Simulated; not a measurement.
## V_C (+4) in a 80-atom cell of MgB2C2 (Pnnm)

One charge state (+4) of a vacancy in MgB2C2 (Pnnm), run in a cell of 80 host atoms with 1 C taken out.

Program: an electronic-structure code. Level of theory: plane-wave PAW DFT, PBEsol; relaxation and single points of a defect supercell at fixed charge in a uniform background. Results are calculated unless marked as measured.

### 1. Starting point

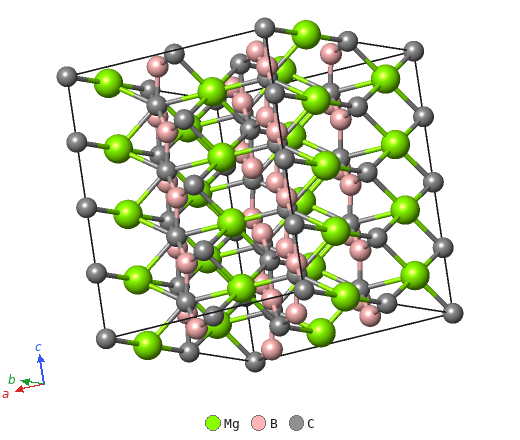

The cell as given, from a free direction (magnesium green, boron pink, carbon grey). Some periodic images of atoms are drawn too.

The cell holds 79 atoms: 16 Mg, 32 B and 31 C. Cell: a = 8.529 Å, b = 8.529 Å, c = 11.064 Å, α = 90.0°, β = 90.0°, γ = 65.6°. It derives from MgB2C2 (space group Pnnm). Nearest the centre at fractional (0.497, 0.282, 0.625): B45 at 1.57 Å, B71 at 1.59 Å, B52 at 1.59 Å, Mg44 at 2.33 Å, Mg63 at 2.33 Å, Mg42 at 2.39 Å, C77 at 2.72 Å, C57 at 2.72 Å. The cell carries charge +4.

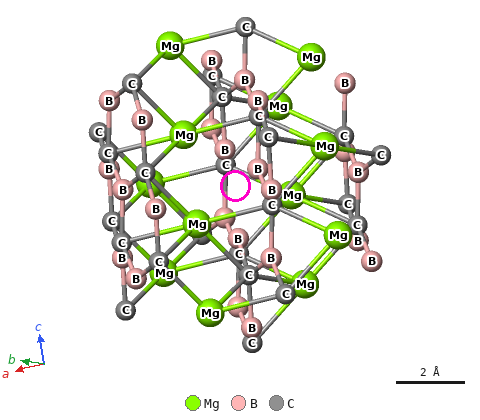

The atoms within 5 Å of the centre. A ring marks the centre wherever it is empty.

Structure file:

```xyz
79
Lattice="4.6170 7.1710 0.0000 -4.6170 7.1710 0.0000 0.0000 0.0000 11.0636" Properties=species:S:1:pos:R:3 pbc="T T T"
Mg   -2.3085    3.5855    1.3829
Mg    2.3085    3.5855    1.3829
Mg    0.0000    0.0000    0.0000
Mg    0.0000    7.1710    0.0000
B    -0.5350    5.2320    1.3829
B    -0.5350   12.4030    1.3829
B     0.5350    1.9390    1.3829
B     0.5350    9.1100    1.3829
B    -1.7735    8.8175    0.0000
B     2.8435    8.8175    0.0000
B    -2.8435    5.5245    0.0000
B     1.7735    5.5245    0.0000
C    -0.9958    1.5835    1.3829
C    -0.9958    8.7545    1.3829
C     0.9958    5.5875    1.3829
C     0.9958   12.7585    1.3829
C    -1.3128    5.1690    0.0000
C     3.3043    5.1690    0.0000
C    -3.3043    9.1730    0.0000
C     1.3128    9.1730    0.0000
Mg   -2.3085    3.5855    4.1488
Mg    2.3085    3.5855    4.1488
Mg    0.0000    0.0000    2.7659
Mg    0.0000    7.1710    2.7659
B    -0.5350    5.2320    4.1488
B    -0.5350   12.4030    4.1488
B     0.5350    1.9390    4.1488
B     0.5350    9.1100    4.1488
B    -1.7735    8.8175    2.7659
B     2.8435    8.8175    2.7659
B    -2.8435    5.5245    2.7659
B     1.7735    5.5245    2.7659
C    -0.9958    1.5835    4.1488
C    -0.9958    8.7545    4.1488
C     0.9958    5.5875    4.1488
C     0.9958   12.7585    4.1488
C    -1.3128    5.1690    2.7659
C     3.3043    5.1690    2.7659
C    -3.3043    9.1730    2.7659
C     1.3128    9.1730    2.7659
Mg   -2.3085    3.5855    6.9147
Mg    2.3085    3.5855    6.9147
Mg    0.0000    0.0000    5.5318
Mg    0.0000    7.1710    5.5318
B    -0.5350    5.2320    6.9147
B    -0.5350   12.4030    6.9147
B     0.5350    1.9390    6.9147
B     0.5350    9.1100    6.9147
B    -1.7735    8.8175    5.5318
B     2.8435    8.8175    5.5318
B    -2.8435    5.5245    5.5318
B     1.7735    5.5245    5.5318
C    -0.9958    1.5835    6.9147
C    -0.9958    8.7545    6.9147
C     0.9958   12.7585    6.9147
C    -1.3128    5.1690    5.5318
C     3.3043    5.1690    5.5318
C    -3.3043    9.1730    5.5318
C     1.3128    9.1730    5.5318
Mg   -2.3085    3.5855    9.6806
Mg    2.3085    3.5855    9.6806
Mg    0.0000    0.0000    8.2977
Mg    0.0000    7.1710    8.2977
B    -0.5350    5.2320    9.6806
B    -0.5350   12.4030    9.6806
B     0.5350    1.9390    9.6806
B     0.5350    9.1100    9.6806
B    -1.7735    8.8175    8.2977
B     2.8435    8.8175    8.2977
B    -2.8435    5.5245    8.2977
B     1.7735    5.5245    8.2977
C    -0.9958    1.5835    9.6806
C    -0.9958    8.7545    9.6806
C     0.9958    5.5875    9.6806
C     0.9958   12.7585    9.6806
C    -1.3128    5.1690    8.2977
C     3.3043    5.1690    8.2977
C    -3.3043    9.1730    8.2977
C     1.3128    9.1730    8.2977
```

Known beforehand: the electronic dielectric constant, (10.49, 6.47, 9.37), and the static one, (15.98, 10.31, 13.23), computed on the host (DFPT, PBEsol).

The cell's shortest repeat is 8.5 Å.

### 2. Geometry, PBEsol

Random displacements of about 0.05 Å break the site symmetry at the start, so that the relaxation can reach a distorted minimum if there is one. Forces are taken at the zone centre alone. The cell holds 4 electrons fewer than the neutral one, with a uniform background that keeps it neutral on the whole.

qp4.relax/input.yaml reads:

```yaml
crystal:
  lattice:
    - [4.61704896, 7.1710112, 0.0]
    - [-4.61704896, 7.1710112, 0.0]
    - [0.0, 0.0, 2.76589616]
  atoms:
    - { symbol: Mg, position: [0.0, 0.5, 0.5] }
    - { symbol: Mg, position: [0.5, 0.0, 0.5] }
    - { symbol: Mg, position: [0.0, 0.0, 0.0] }
    - { symbol: Mg, position: [0.5, 0.5, 0.0] }
    - { symbol: B, position: [0.30686491, 0.42274145, 0.5] }
    - { symbol: B, position: [0.80686491, 0.92274145, 0.5] }
    - { symbol: B, position: [0.19313509, 0.07725855, 0.5] }
    - { symbol: B, position: [0.69313509, 0.57725855, 0.5] }
    - { symbol: B, position: [0.42274145, 0.80686491, 0.0] }
    - { symbol: B, position: [0.92274145, 0.30686491, 0.0] }
    - { symbol: B, position: [0.07725855, 0.69313509, 0.0] }
    - { symbol: B, position: [0.57725855, 0.19313509, 0.0] }
    - { symbol: C, position: [0.00257364, 0.21824658, 0.5] }
    - { symbol: C, position: [0.50257364, 0.71824658, 0.5] }
    - { symbol: C, position: [0.49742636, 0.28175342, 0.5] }
    - { symbol: C, position: [0.99742636, 0.78175342, 0.5] }
    - { symbol: C, position: [0.21824658, 0.50257364, 0.0] }
    - { symbol: C, position: [0.71824658, 0.00257364, 0.0] }
    - { symbol: C, position: [0.28175342, 0.99742636, 0.0] }
    - { symbol: C, position: [0.78175342, 0.49742636, 0.0] }
  supercell: [1, 1, 4]
  defects: [{ vacancy: 54 }]
total_charge: 4
basis:
  ecutwfc: 420
  xc_grid: 2
hamiltonian:
  xc: pbesol
kpoints:
  mp_grid: { grid: [1, 1, 1] }
scf:
  occupations: { method: fixed }
  max_iter: 60
output:
  forces: true
  charged_corrections:
    epsilon: [10.49, 6.47, 9.37]
    static_epsilon: [15.98, 10.31, 13.23]
relax:
  f_tol: 0.02
  max_steps: 80
  random_displacement: { amplitude: 0.05, seed: 6870 }
checkpoint:
  write: "../qp4.relax.run"
  compress: false
  write_wavefunctions: true
  write_every: 100000
```

The run is started by

```bash
> dft run input.yaml --threads 4 --pin off --max-ram 6594MiB --backend cpu --events-out ev --progress --plain --runs-dir out
```

Numbers of over 12 decimals in the logs are rounded to 6 here.

Log:

```text
[... repeated set-up lines and file paths are left out, and long positions are rounded to six places ...]
Engine: dft, aarch64-unknown-linux-gnu
Pseudopotentials: kind: paw
Pseudopotential: Mg, paw, valence charge 10, recommended cutoff 420 eV (normal), Mg.paw
Pseudopotential: B, paw, valence charge 3, recommended cutoff 420 eV (normal), B.paw
Pseudopotential: C, paw, valence charge 4, recommended cutoff 420 eV (normal), C.paw
Functional definition: PBEsol
  exchange = pbesol_x
  correlation = pbesol_c
Crystal: 79 atoms, lattice volume = 732.606 Å³
Basis set: ecut = 420 eV, 14317 PW (Γ), exchange–correlation on 120×120×150 points (8 copies of the dense FFT grid, shifted against one another)
Bands: 267, of which v1, the nominal top of the filled ones, is band 188 counted from 1 (187 counted from 0)
Symmetry: 1 space group operations
k-points: 1
Non-local potential: Mg, projectors of the file, l = 0: 3, l = 1: 2, l = 2: 1
Non-local potential: B, projectors of the file, l = 0: 2, l = 1: 2, l = 2: 1
Non-local potential: C, projectors of the file, l = 0: 2, l = 1: 2, l = 2: 1
PAW form: soft (Blöchl's): semilocal exchange-correlation on the pseudo side does not see the compensation charge
PAW frozen core: Mg, regenerated for the run's functional, and the local potential with it (the file was generated under x = pbe(κ = 0.804, μ = 0.219515), c = pbe(β = 0.066725))
PAW frozen core: B, regenerated for the run's functional, and the local potential with it (the file was generated under x = pbe(κ = 0.804, μ = 0.219515), c = pbe(β = 0.066725))
PAW frozen core: C, regenerated for the run's functional, and the local potential with it (the file was generated under x = pbe(κ = 0.804, μ = 0.219515), c = pbe(β = 0.066725))
PAW one-centre angular grid: Mg, 110 points (default); XC on 64 Gauss nodes
PAW one-centre angular grid: B, 110 points (default); XC on 64 Gauss nodes
PAW one-centre angular grid: C, 110 points (default); XC on 64 Gauss nodes
Initial density: superposition of atomic densities (neutral atoms scaled as one to the charged cell's electrons: chi_scale 0, normalization atom), corrected by the library's trained network
Initial wavefunctions: pseudopotential atomic-orbital guess
Functional: x = pbesol(κ = 0.804, μ = 0.123457), c = pbesol(β = 0.046)
SCF iter   1: F=—  HF=-43165.567426 eV  |F-HF|=—  |Δ(HF+E_count)|=         —  Δρ=2.14e-2  dr2=4.34e0  ethr=1.77e-3  ⟨swp⟩=5.0  Hψ=880  notcnv=0  defer=77
preconditioner: auto → Resta (q_TF=auto, 2.441 Å⁻¹)  ε∞=4.2  [insulator: Δε(μ)=0.173 eV  Ē_g=12.079 eV  n_scr=190 (ndim 8)  ℏωp=21.6 eV  f_vac=0.004  ε∞_Penn≈4.2]
SCF iter   2: F=—  HF=-43164.304199 eV  |F-HF|=—  |Δ(HF+E_count)|=    1.26e0  Δρ=1.03e-2  dr2=9.39e-1  ethr=1.15e-3  ⟨swp⟩=3.0  Hψ=448  notcnv=0  defer=77
SCF iter   3: F=—  HF=-43163.948981 eV  |F-HF|=—  |Δ(HF+E_count)|=   3.55e-1  Δρ=3.73e-3  dr2=2.45e-1  ethr=2.50e-4  ⟨swp⟩=3.0  Hψ=386  notcnv=0  defer=77
SCF iter   4: F=—  HF=-43163.902188 eV  |F-HF|=—  |Δ(HF+E_count)|=   4.68e-2  Δρ=1.80e-3  dr2=4.36e-2  ethr=6.52e-5  ⟨swp⟩=2.0  Hψ=266  notcnv=0  defer=77
SCF iter   5: F=—  HF=-43163.895488 eV  |F-HF|=—  |Δ(HF+E_count)|=   6.70e-3  Δρ=5.14e-4  dr2=2.89e-3  ethr=1.16e-5  ⟨swp⟩=3.0  Hψ=321  notcnv=0  defer=77
SCF iter   6: F=—  HF=-43163.895416 eV  |F-HF|=—  |Δ(HF+E_count)|=   7.12e-5  Δρ=2.23e-4  dr2=6.52e-4  ethr=7.69e-7  ⟨swp⟩=3.0  Hψ=407  notcnv=0  defer=74
SCF iter   7: F=—  HF=-43163.895406 eV  |F-HF|=—  |Δ(HF+E_count)|=   1.04e-5  Δρ=8.80e-5  dr2=1.09e-4  ethr=1.73e-7  ⟨swp⟩=2.0  Hψ=290  notcnv=0  defer=77
SCF iter   8: F=-43163.895413 eV  HF=-43163.895409 eV  |F-HF|=3.73e-6  |Δ(HF+E_count)|=   3.17e-6  Δρ=2.76e-5  dr2=7.58e-6  ethr=2.66e-9  ⟨swp⟩=3.0  Hψ=779  notcnv=0
SCF 1 converged in 8 iterations: F = -43163.895413 eV  dr2 = 7.58e-6
  greatest PAW one-centre occupation: 1.000 electrons in one spin orbital (limit 2), on the Mg atom at site 41 (counted from 0), in its partial waves of l = 0
relax step   1: F+E_penalty+E_count = -43163.89541285 eV  Δ(F+E_penalty+E_count) = +0.000e0 eV  max|allowed force component| = 2.871e0 eV/Å  Δτ_max = 0.0000 Å  (8 SCF iters, dr2 threshold 1.00e-5 eV, accepted)
[... the SCF cycles and remarks between the steps are left out from here to the last step ...]
relax step   2: F+E_penalty+E_count = -43166.21435177 eV  Δ(F+E_penalty+E_count) = -2.319e0 eV  max|allowed force component| = 1.568e0 eV/Å  Δτ_max = 0.1128 Å  (6 SCF iters, dr2 threshold 1.00e-4 eV, accepted)
relax step   3: F+E_penalty+E_count = -43166.83433703 eV  Δ(F+E_penalty+E_count) = -6.200e-1 eV  max|allowed force component| = 5.867e-1 eV/Å  Δτ_max = 0.1281 Å  (6 SCF iters, dr2 threshold 1.00e-4 eV, accepted)
relax step   4: F+E_penalty+E_count = -43166.83124763 eV  Δ(F+E_penalty+E_count) = +3.089e-3 eV  max|allowed force component| = 5.795e-1 eV/Å  Δτ_max = 0.0658 Å  (6 SCF iters, dr2 threshold 4.82e-5 eV, rejected (line search))
relax step   5: F+E_penalty+E_count = -43166.96533394 eV  Δ(F+E_penalty+E_count) = -1.310e-1 eV  max|allowed force component| = 9.565e-2 eV/Å  Δτ_max = 0.0324 Å  (8 SCF iters, accepted)
relax step   6: F+E_penalty+E_count = -43166.97513040 eV  Δ(F+E_penalty+E_count) = -9.796e-3 eV  max|allowed force component| = 9.057e-2 eV/Å  Δτ_max = 0.0135 Å  (6 SCF iters, dr2 threshold 5.72e-7 eV, accepted)
relax step   7: F+E_penalty+E_count = -43166.98440586 eV  Δ(F+E_penalty+E_count) = -9.275e-3 eV  max|allowed force component| = 8.112e-2 eV/Å  Δτ_max = 0.0212 Å  (6 SCF iters, dr2 threshold 5.13e-7 eV, accepted)
relax step   8: F+E_penalty+E_count = -43166.98848299 eV  Δ(F+E_penalty+E_count) = -4.077e-3 eV  max|allowed force component| = 5.845e-2 eV/Å  Δτ_max = 0.0043 Å  (4 SCF iters, dr2 threshold 5.28e-6 eV, accepted)
relax step   9: F+E_penalty+E_count = -43166.98604263 eV  Δ(F+E_penalty+E_count) = +2.440e-3 eV  max|allowed force component| = 9.776e-2 eV/Å  Δτ_max = 0.0157 Å  (6 SCF iters, dr2 threshold 1.77e-6 eV, rejected (line search))
relax step  10: F+E_penalty+E_count = -43166.99019701 eV  Δ(F+E_penalty+E_count) = -1.714e-3 eV  max|allowed force component| = 1.032e-1 eV/Å  Δτ_max = 0.0064 Å  (7 SCF iters, accepted)
relax step  11: F+E_penalty+E_count = -43166.98988244 eV  Δ(F+E_penalty+E_count) = +3.146e-4 eV  max|allowed force component| = 7.782e-2 eV/Å  Δτ_max = 0.0111 Å  (4 SCF iters, dr2 threshold 5.53e-6 eV, rejected (line search))
relax step  12: F+E_penalty+E_count = -43166.99077502 eV  Δ(F+E_penalty+E_count) = -5.780e-4 eV  max|allowed force component| = 4.220e-2 eV/Å  Δτ_max = 0.0030 Å  (6 SCF iters, accepted)
relax step  13: F+E_penalty+E_count = -43166.99076521 eV  Δ(F+E_penalty+E_count) = +9.811e-6 eV  max|allowed force component| = 2.895e-2 eV/Å  Δτ_max = 0.0026 Å  (6 SCF iters, rejected (line search))
SCF iter   1: F=—  HF=-43166.991054 eV  |F-HF|=—  |Δ(HF+E_count)|=         —  Δρ=4.22e-4  dr2=7.47e-4  ethr=1.73e-6  ⟨swp⟩=4.0  Hψ=459  notcnv=0  defer=77
SCF iter   2: F=—  HF=-43166.990893 eV  |F-HF|=—  |Δ(HF+E_count)|=   1.61e-4  Δρ=2.23e-4  dr2=1.88e-4  ethr=1.99e-7  ⟨swp⟩=1.0  Hψ=275  notcnv=0  defer=72
SCF iter   3: F=—  HF=-43166.990863 eV  |F-HF|=—  |Δ(HF+E_count)|=   3.03e-5  Δρ=2.91e-5  dr2=8.71e-6  ethr=5.00e-8  ⟨swp⟩=2.0  Hψ=318  notcnv=0  defer=72
SCF iter   4: F=—  HF=-43166.990962 eV  |F-HF|=—  |Δ(HF+E_count)|=   9.94e-5  Δρ=8.84e-6  dr2=9.20e-7  ethr=2.32e-9  ⟨swp⟩=2.0  Hψ=313  notcnv=0  defer=72
SCF iter   5: F=—  HF=-43166.990962 eV  |F-HF|=—  |Δ(HF+E_count)|=   1.00e-8  Δρ=3.86e-6  dr2=2.16e-7  ethr=2.66e-11  ⟨swp⟩=4.0  Hψ=783  notcnv=0
SCF iter   6: F=-43166.990962 eV  HF=-43166.990962 eV  |F-HF|=2.03e-9  |Δ(HF+E_count)|=   4.01e-9  Δρ=1.24e-6  dr2=1.43e-8  ethr=2.66e-11  ⟨swp⟩=4.0  Hψ=584  notcnv=0
SCF 14 converged in 6 iterations: F = -43166.990962 eV  dr2 = 1.43e-8
relax step  14: F+E_penalty+E_count = -43166.99096225 eV  Δ(F+E_penalty+E_count) = -1.872e-4 eV  max|allowed force component| = 1.654e-2 eV/Å  Δτ_max = 0.0013 Å  (6 SCF iters, accepted)
NSCF: frozen V_eff on 1 k-points
the band table was solved once a step of the walk had ended and its energy, with any forces and stress, was formed, with the checks that follow a solve (1275 applications of the Hamiltonian). They found nothing against the state; [...]
SCF converged after 6 iterations
Free energy (F): -43166.990962 eV
Harris-Foulkes:  -43166.990962 eV  (|F-HF|=2.03e-9)
Internal energy: -43166.990962 eV  (E = F + TS)
E sigma→0 (E₀):  -43166.990962 eV
Fermi energy:    7.416841 eV
--- Per-component energies (eV) ---
  E_band       = -4934.084061
  E_kinetic    = 5522.755511
  E_local      = -30318.542032  (includes V_loc(G=0)·N_el)
  E_nonlocal   = 2740.193641
  E_hartree    = 10725.931923
  E_xc         = -2942.108946
  E_vxc        = -3629.143964  (∫ρ·V_xc dr)
  E_paw        = -9856.781145  (= ΣΔE_a)
  E_vpaw       = -701.209719  (= ΣTr[D̂ρ^β])
  E_aug_tail   = 0.000116  (compensation charges beyond the density's cutoff)
  E_ewald      = -19040.506694
  E_core_change = 2.066662  (= ΣΔE_core)
  E_smearing   = -0.000000  (= −TS)
  E_closure    = -0.000000  (closes the sum)
  E_deformation_potential = 65.737708  (in the stress; not in F)
  Σ components = -43166.990962   (vs F -43166.990962, Δ=0.00e0)
--- Forces (eV/Å), atoms counted from 1 ---
  atom   1  Mg     0.00372794     0.00141502     0.00121432
  atom   2  Mg    -0.00168735    -0.00054624     0.00034711
  [... 39 atoms left out ...]
  atom  42  Mg     0.00318604    -0.00492961    -0.00040052
  [... 1 atom left out ...]
  atom  44  Mg     0.00143467    -0.00011105    -0.00084343
  atom  45  B      0.00171553     0.00024466     0.00302869
  [... 6 atoms left out ...]
  atom  52  B     -0.00300790     0.00158295     0.01654491
  [... 3 atoms left out ...]
  atom  56  C     -0.00052160    -0.00064345    -0.00178234
  atom  57  C      0.00044734    -0.00054220    -0.00609599
  [... 5 atoms left out ...]
  atom  63  Mg     0.00079401    -0.00147470    -0.00089899
  [... 7 atoms left out ...]
  atom  71  B      0.00477251    -0.00019439    -0.00411281
  [... 4 atoms left out ...]
  atom  76  C      0.00000954     0.00006736    -0.00018408
  atom  77  C     -0.00227629     0.00028814     0.00063912
  [... 2 atoms left out ...]
  max |Σ_I F_I| component: 6.03e-5 eV/Å
--- Charged-cell corrections in eV (Makov–Payne, q = +4.000 e, ε = [15.980, 10.310, 13.230]) ---
  F (periodic)     = -43166.990962  (uncorrected; the corrections below are reported, never added to it)
  E_corr1          = +2.730849  (monopole, q²α_M/2ε̄L, of the cell on which ε is isotropic)
  F Makov-Payne    = -43164.260113  (F + E_corr1; no measured alignment; for a localised charge, not one spread in a band: unchecked)
  no potential alignment in this run, which stands beside a crystal: run the host's input off dft write-host-input, and read the two finished runs by dft place-levels (neither reads a slab, a wire or a sheet, whose cell leaves a vacuum)
--- Band table (eV) ---
  k-point 0: bands = ["-66.9807", "-66.8315", "-66.8276", "-66.8155", [... 259 left out ...] "16.9099", "17.0286", "17.0540", "17.1260"]
--- Relaxed structure (14 steps of the walk, 10 accepted, 0 SCFs on fresh bases) ---
  F+E_penalty+E_count = -43166.99096225 eV   max|allowed force component| = 1.654e-2 eV/Å
  atoms:
    - { symbol: Mg, position: [-0.002574, 0.501388, 0.124431] }
    - { symbol: Mg, position: [0.500535, 0.000764, 0.124428] }
    [... 39 atoms left out ...]
    - { symbol: Mg, position: [0.500542, 0.001134, 0.624425] }
    [... 1 atom left out ...]
    - { symbol: Mg, position: [0.496301, 0.501692, 0.499074] }
    - { symbol: B, position: [0.293579, 0.432895, 0.624472] }
    [... 6 atoms left out ...]
    - { symbol: B, position: [0.591615, 0.185962, 0.480412] }
    [... 3 atoms left out ...]
    - { symbol: C, position: [0.218169, 0.498970, 0.499649] }
    - { symbol: C, position: [0.718946, 0.005398, 0.499880] }
    [... 5 atoms left out ...]
    - { symbol: Mg, position: [0.496276, 0.501762, 0.749849] }
    [... 7 atoms left out ...]
    - { symbol: B, position: [0.591379, 0.186181, 0.768223] }
    [... 4 atoms left out ...]
    - { symbol: C, position: [0.218127, 0.498981, 0.749279] }
    - { symbol: C, position: [0.718900, 0.005515, 0.749020] }
    [... 2 atoms left out ...]
```

Run time: 44 s. Hardware: 4 threads of Arm Neoverse V2, shared host; peak memory 0.91 GiB.

Step by step:

```tsv
step	energy less that of the first step (eV)	largest force component (eV/Å)
1	0.0000	2.8709
2	-2.3189	1.5682
3	-2.9389	0.5867
4	-2.9358	0.5795
5	-3.0699	0.0957
6	-3.0797	0.0906
7	-3.0890	0.0811
8	-3.0931	0.0584
9	-3.0906	0.0978
10	-3.0948	0.1032
11	-3.0945	0.0778
12	-3.0954	0.0422
13	-3.0954	0.0290
14	-3.0955	0.0165
```

Relaxation steps 4, 9, 11, 13 were tried and not accepted.

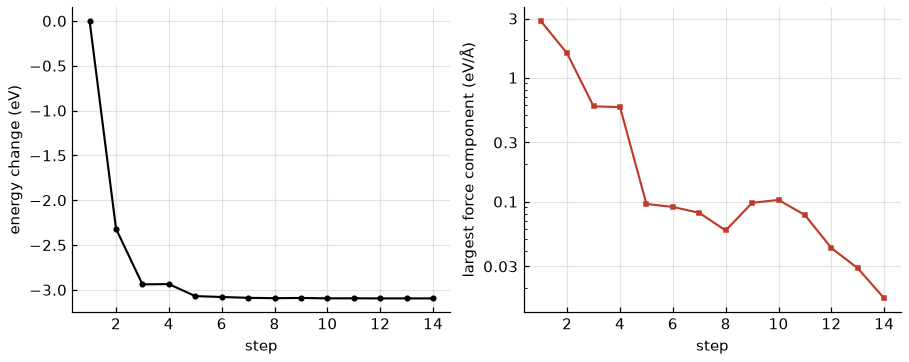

Energy and largest force along the relaxation.

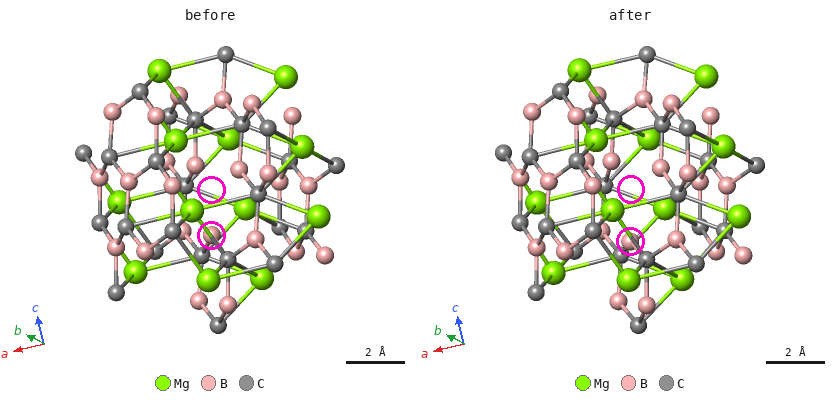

Before and after: the atoms that start within 5 Å of the centre. B52, which moves most, is ringed if it is among them. A ring with no atom in it marks the empty centre.

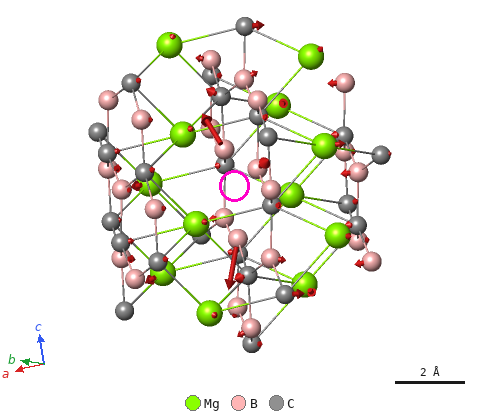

Displacements in the relaxation from the typed sites near the centre, exaggerated, the mean shift taken out; the longest in the cell stands for 0.24 Å. A ring marks the centre wherever it is empty.

The atoms that moved most (Å, from the sites as typed, ahead of the random displacement, the mean shift of all atoms taken out):

```tsv
atom	dx	dy	dz	length
B52	0.099	0.052	-0.211	0.239
B71	0.097	0.052	0.208	0.235
B45	-0.108	-0.022	0.000	0.110
Mg43	0.056	0.045	-0.010	0.073
Mg62	0.056	0.045	0.011	0.073
C35	-0.034	0.058	-0.021	0.070
C74	-0.034	0.058	0.021	0.070
C37	0.002	-0.069	-0.001	0.069
```

The largest force component ends at 0.0165 eV/Å, within the tolerance of 0.02 eV/Å. The energy fell by 3.10 eV, counted from the randomly displaced start.

Neighbours of the ideal centre at the end:

```tsv
atom	distance (Å)
B45	1.682
B71	1.810
B52	1.824
Mg63	2.327
Mg44	2.333
Mg42	2.382
C77	2.705
C76	2.710
C57	2.712
C56	2.716
```

[end of part 1 of 2]

[Logs are printed without paths, hosts, clocks, repeated set-up lines and the standing remarks that a program may print on its own settings, such as how far it seeks lower states.]

[Hosts, paths, dates, database ids (printed as entryN), source tags and the programs' standing remarks are cut or masked in the printed files.]

[A defect's name tells the site on which it was built; relaxed atoms can leave that site.]

[For some hosts the program warned that the k-mesh of the response run may be too coarse for force constants and the static dielectric constant; such warnings are not shown here.]
